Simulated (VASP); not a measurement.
# ScAl3: vacancies and antisites compared, part 3 of 6

Wanted: a map of the native defects of ScAl3, all in one supercell and at one level. The start is a computed cell from the Materials Project.

VASP 6.6.1, plane waves and PAW; the level of theory is named at each step.

Still holding for the runs below: The k-mesh is coarse for a metal.

So far. Step 4 (Reference Al): The run ended after 2 ionic steps, 0.000 eV below its first step, once forces and stress met EDIFFG = -0.02. Step 4 (Reference Al): Energy at zero smearing: -3.74987 eV.

## Step 5: Reference Sc

This step: PBE; plane waves and PAW (Sc_sv) (VASP 6.6.1).

System of this step: Sc. Symmetry: P6_3/mmc, No. 194, hexagonal system. Conventional cell: a = 3.310 Å, b = 3.310 Å, c = 5.276 Å, α = 90.00°, β = 90.00°, γ = 120.00°. Sc has 12 Sc at 3.26 to 3.31 Å nearest.

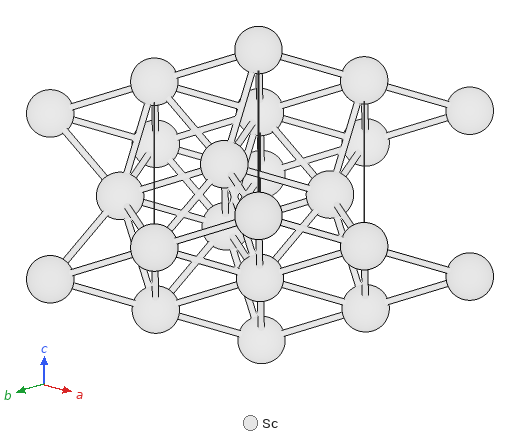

The cell of this step (scandium white). 2×2×1 cells are drawn. Some periodic images of atoms are drawn too.

The reference for Sc is its crystal, relaxed at the cutoff of the large cell.

Input file INCAR:

```
SYSTEM = Sc
PREC = Normal
ENCUT = 300
EDIFF = 1E-05
NELM = 120
ISMEAR = 1
SIGMA = 0.1
LREAL = Auto
ALGO = Fast
GGA = PE
NBANDS = 17
LASPH = .TRUE.
LORBIT = 11
LWAVE = .FALSE.
LCHARG = .FALSE.
KPAR = 8
IBRION = 2
NSW = 25
ISIF = 3
EDIFFG = -0.02
POTIM = 0.4
```

Input file POSCAR:

```
Sc
1.0
    3.3100000000      0.0000000000      0.0000000000
   -1.6550000000      2.8665440865      0.0000000000
    0.0000000000      0.0000000000      5.2761400000
Sc
2
Direct
    0.0000000000      0.0000000000      0.0000000000
    0.3333333333      0.6666666667      0.5000000000
```

Input file KPOINTS:

```
Automatic mesh
0
Gamma
9 9 5
0 0 0
```

The projector-augmented-wave data sets are Sc_sv (PBE family, release 64).

The run is started by

```sh
$ mpirun -np 8 vasp_std
```

The program printed:

```text
[banner, memory and clock lines left out]
running    8 mpi-ranks, on    1 nodes
 distrk:  each k-point on    1 cores,    8 groups
 distr:  one band on    1 cores,    1 groups

 POSCAR found type information on POSCAR Sc
 POSCAR found :  1 types and       2 ions
 [... a notice as in an earlier step ...]

 [... a notice as in an earlier step ...]

 LDA part: xc-table for (Slater+PW92), standard interpolation
 POSCAR, INCAR and KPOINTS ok, starting setup
 FFT: planning ... GRIDC
 FFT: planning ... GRID_SOFT
 FFT: planning ... GRID
 WAVECAR not read
 entering main loop
       N       E                     dE             d eps       ncg     rms          rms(c)
DAV:   1     0.189750681572E+03    0.18975E+03   -0.85520E+03  1336   0.908E+02
DAV:   2    -0.687956343738E+01   -0.19663E+03   -0.19507E+03  1424   0.484E+02
DAV:   3    -0.137907989346E+02   -0.69112E+01   -0.66566E+01  1973   0.853E+01
DAV:   4    -0.139207862247E+02   -0.12999E+00   -0.12963E+00  1737   0.116E+01
DAV:   5    -0.139230500258E+02   -0.22638E-02   -0.22633E-02  2080   0.135E+00    0.741E+00
RMM:   6    -0.125823449071E+02    0.13407E+01   -0.18981E+00  1265   0.181E+01    0.261E+00
RMM:   7    -0.125096652223E+02    0.72680E-01   -0.35478E+00  1389   0.141E+01    0.147E+00
RMM:   8    -0.124806303744E+02    0.29035E-01   -0.22913E-01  1289   0.560E+00    0.525E-01
RMM:   9    -0.124875291778E+02   -0.68988E-02   -0.12299E-01  1437   0.211E+00    0.117E-01
RMM:  10    -0.124892145054E+02   -0.16853E-02   -0.21630E-02  1460   0.800E-01    0.614E-02
RMM:  11    -0.124895831562E+02   -0.36865E-03   -0.51243E-03  1374   0.506E-01    0.336E-02
RMM:  12    -0.124897321028E+02   -0.14895E-03   -0.16897E-03  1494   0.232E-01    0.773E-03
RMM:  13    -0.124897804015E+02   -0.48299E-04   -0.44441E-04  1158   0.106E-01    0.101E-02
RMM:  14    -0.124897811338E+02   -0.73222E-06   -0.99155E-05  1044   0.681E-02
   1 F= -.12489781E+02 E0= -.12488994E+02  d E =-.124898E+02
 curvature:   0.00 expect dE= 0.000E+00 dE for cont linesearch  0.000E+00
 trial: gam= 0.00000 g(F)=  0.541E-46 g(S)=  0.965E-02 ort = 0.000E+00 (trialstep = 0.100E+01)
 search vector abs. value=  0.965E-02
 bond charge predicted
       N       E                     dE             d eps       ncg     rms          rms(c)
DAV:   1    -0.125880657693E+02   -0.98285E-01   -0.30064E+00  1617   0.279E+01    0.205E+00
RMM:   2    -0.124995793448E+02    0.88486E-01   -0.17431E-01  1297   0.568E+00    0.765E-01
RMM:   3    -0.124966929577E+02    0.28864E-02   -0.17421E-01  1411   0.373E+00    0.337E-01
RMM:   4    -0.124959418599E+02    0.75110E-03   -0.10882E-02  1454   0.125E+00    0.116E-01
RMM:   5    -0.124961439040E+02   -0.20204E-03   -0.39861E-03  1506   0.448E-01    0.223E-02
RMM:   6    -0.124962322997E+02   -0.88396E-04   -0.92340E-04  1303   0.189E-01    0.185E-02
RMM:   7    -0.124962343277E+02   -0.20280E-05   -0.12216E-04  1063   0.763E-02    0.900E-03
RMM:   8    -0.124962341588E+02    0.16886E-06   -0.37275E-05   947   0.720E-02
   2 F= -.12496234E+02 E0= -.12495477E+02  d E =-.645303E-02
[...]
3 F= -.12496678E+02 E0= -.12495973E+02  d E =-.689656E-02
[...]
4 F= -.12496691E+02 E0= -.12495992E+02  d E =-.690947E-02
[...]
5 F= -.12497443E+02 E0= -.12496857E+02  d E =-.752197E-03
 trial-energy change:   -0.000752  1 .order   -0.000779   -0.001068   -0.000490
 step:   1.9651(harm=  1.9651)  dis= 0.00000  next Energy=   -12.497678 (dE=-0.987E-03)
 bond charge predicted
       N       E                     dE             d eps       ncg     rms          rms(c)
DAV:   1    -0.124992862321E+02   -0.18476E-02   -0.16496E-01  1474   0.794E+00    0.320E-01
RMM:   2    -0.124978598990E+02    0.14263E-02   -0.83078E-03  1289   0.167E+00    0.169E-01
RMM:   3    -0.124976933222E+02    0.16658E-03   -0.68386E-03  1401   0.857E-01    0.677E-02
RMM:   4    -0.124976340077E+02    0.59315E-04   -0.38034E-04  1295   0.325E-01    0.336E-02
RMM:   5    -0.124976344471E+02   -0.43934E-06   -0.19322E-04  1263   0.158E-01    0.912E-03
RMM:   6    -0.124976374528E+02   -0.30057E-05   -0.32071E-05   928   0.716E-02
   6 F= -.12497637E+02 E0= -.12497139E+02  d E =-.946846E-03
 curvature:  -1.06 expect dE=-0.222E-04 dE for cont linesearch -0.547E-08
 trial: gam= 0.05897 g(F)=  0.256E-46 g(S)=  0.209E-04 ort =-0.236E-05 (trialstep = 0.124E+01)
 search vector abs. value=  0.244E-04
 reached required accuracy - stopping structural energy minimisation
```

Elapsed: 14 s, on 8 MPI ranks of Intel Xeon Platinum 8488C (Sapphire Rapids), shared host; peak memory 0.95 GiB.

Parts of OUTCAR (step 5):

```text
   k-points           NKPTS =     36   k-points in BZ     NKDIM =     36   number of bands    NBANDS=     17

   ENCUT  =  300.0 eV  22.05 Ry    4.70 a.u.   4.67  4.67  7.45*2*pi/ulx,y,z

   NELECT =      22.0000    total number of electrons

 E-fermi :   3.7323

 k-point     1 :       0.0000    0.0000    0.0000
  band No.  band energies     occupation
    ...
      6     -24.0962      2.00000
      7     -24.0962      2.00000
      8     -24.0679      2.00000
      9      -1.4200      2.00000
     10       2.0786      2.00000
     11       4.3469     -0.00000
     12       5.3232     -0.00000
     13       5.3232     -0.00000
     14       5.5805     -0.00000
     15       5.7757      0.00000
    ...

  Total       -0.0152957     -0.0152957     -0.0247800      0.0000000     -0.0000000      0.0000000
  in kB       -0.5006794     -0.5006794     -0.8111335      0.0000000     -0.0000000      0.0000000
  external PRESSURE =      -0.6041641 kB  Pullay stress =       0.0000000 kB

 POSITION                                       TOTAL-FORCE (eV/Angst)
 -----------------------------------------------------------------------------------
      3.31000     -0.00000     -0.00000         0.000000      0.000000      0.000000
     -0.00000      1.91103      2.57931        -0.000000     -0.000000      0.000000
 -----------------------------------------------------------------------------------
    total drift:                                0.000001     -0.000000      0.000000

  FREE ENERGIE OF THE ION-ELECTRON SYSTEM (eV)
  ---------------------------------------------------
  free  energy   TOTEN  =       -12.4976374528 eV

  energy  without entropy=      -12.4961424028  energy(sigma->0) =      -12.49713910

[... 1 part as in an earlier step ...]

[... 15 further parts left out ...]
```

CONTCAR:

```
Sc
   1.00000000000000
     3.3099967560827093   -0.0000000000000000   -0.0000000000000000
    -1.6549983780413546    2.8665412771852226    0.0000000000000000
     0.0000000000000000    0.0000000000000000    5.1586147675148641
  Sc
     2
Direct
     1.0000000000000000    0.0000000000000000    0.0000000000000000
     0.3333333332999970    0.6666666667000030    0.5000000000000000
```

The run keeps the 24 symmetry operations of its start, so it cannot find a distortion of lower symmetry.

The steps of the relaxation:

```tsv
step	energy less that of the first step (eV)	largest force (eV/Å)	pressure (GPa)	volume (Å³)
1	0.0000	0.0000	-1.10	50.06
2	-0.0065	0.0000	-0.16	49.07
3	-0.0069	0.0000	0.18	48.79
4	-0.0069	0.0000	0.21	48.76
5	-0.0077	0.0000	0.04	48.86
6	-0.0079	0.0000	-0.06	48.95
```

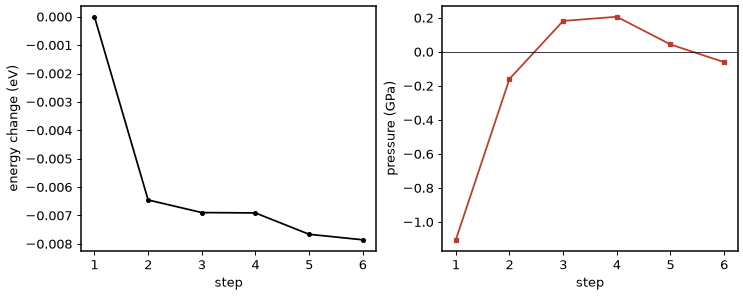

Energy and pressure along the relaxation.

```tsv
conventional cell, symmetrised	before	after	change
a (Å)	3.310	3.310	-0.0 %
b (Å)	3.310	3.310	-0.0 %
c (Å)	5.276	5.159	-2.2 %
volume (Å³/atom)	25.03	24.47	-2.2 %
```

The relaxed structure:

```
Sc
1.0
     3.31000    0.00000    0.00000
    -1.65500    2.86654    0.00000
     0.00000    0.00000    5.15861
Sc
2
Direct
  0.00000 0.00000 0.00000
  0.33333 0.66667 0.50000
```

This step gave:

```
electronic cycles       : 44
electrons               : 22
free energy (TOTEN)     : -12.50 eV
energy at zero smearing : -12.50 eV
Fermi energy            : 3.732 eV
```

The run ended after 6 ionic steps, 0.008 eV below its first step, once forces and stress met EDIFFG = -0.02.

Energy at zero smearing: -12.49714 eV.

(Continued in part 4 of 6.)

[Lines on the potential files, build, host, timing and source positions are cut from VASP's logs without a mark.]

[Logs are printed without paths, hosts, clocks, repeated set-up lines and the standing remarks that a program may print on its own settings, such as how far it seeks lower states.]

[Hosts, paths, dates, database ids (printed as entryN), source tags and the programs' standing remarks are cut or masked in the printed files.]

[Runs that stopped without an error message from VASP are left out.]

[In band tables of VASP the shares of atoms and orbitals are scaled to a sum of 1 inside the atoms' spheres.]
